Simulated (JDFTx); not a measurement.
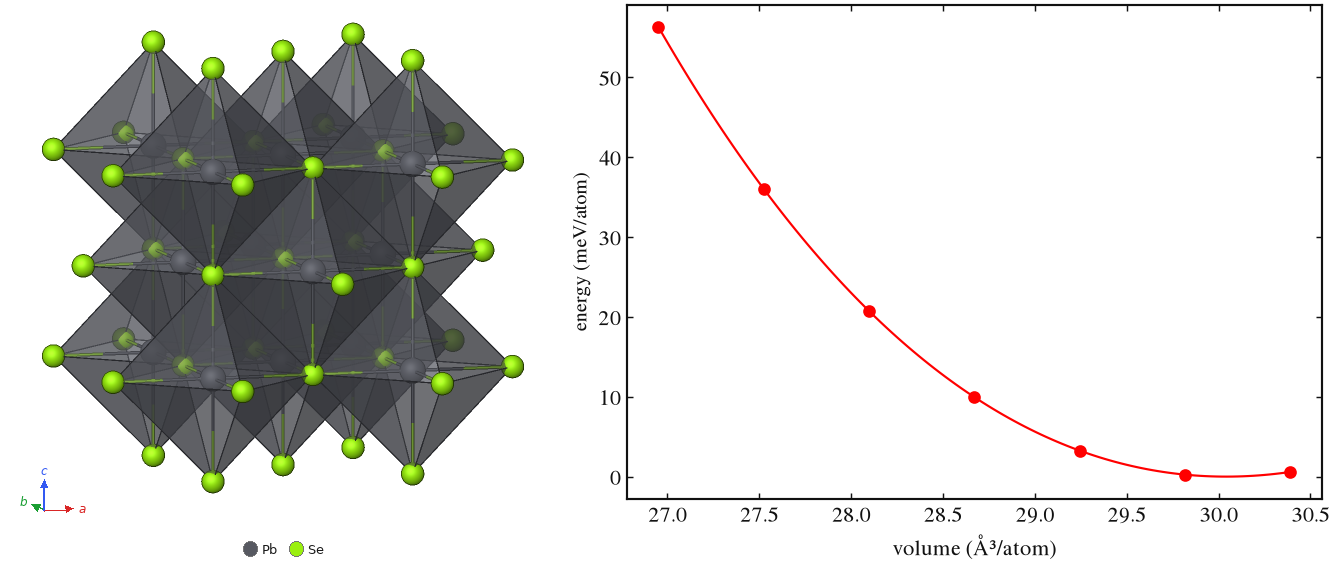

**Figure.** Energy against volume for PbSe, space group Fm-3m (No. 225). The conventional cell is drawn beside the plot.

A third-order Birch–Murnaghan fit gives V0 = 30.04 Å³/atom, B0 = 47.1 GPa and B′ = 4.2. The energy is 56.32 meV/atom at volume 26.95 Å³/atom and 0.58 meV/atom at 30.39 Å³/atom; the lowest computed point is at volume 29.82 Å³/atom (0.25 meV/atom).

Calculation (JDFTx 1.7.0 (patched build)): plane-wave DFT, no spin polarisation; energies at scaled volumes of the given cell, shape and fractions fixed, counted from the fit's minimum, third-order Birch-Murnaghan fit. Level: PBE.

k mesh 8×8×8; occupations Fermi–Dirac; smearing width 0.05 eV; potentials PseudoDojo SR PBE 0.5 standard + PseudoDojo SR PBE 0.4.1 standard; wave cutoff 1170 eV; density cutoff 9361 eV.

The given structure:
```
Pb Se
1.0
     0.00000    3.06065    3.06065
     3.06065    0.00000    3.06065
     3.06065    3.06065    0.00000
Pb Se
1 1
Cartesian
  0.0000 0.0000 0.0000
  3.0606 3.0606 3.0606
```

Note: spin-orbit coupling left out, heavy elements.
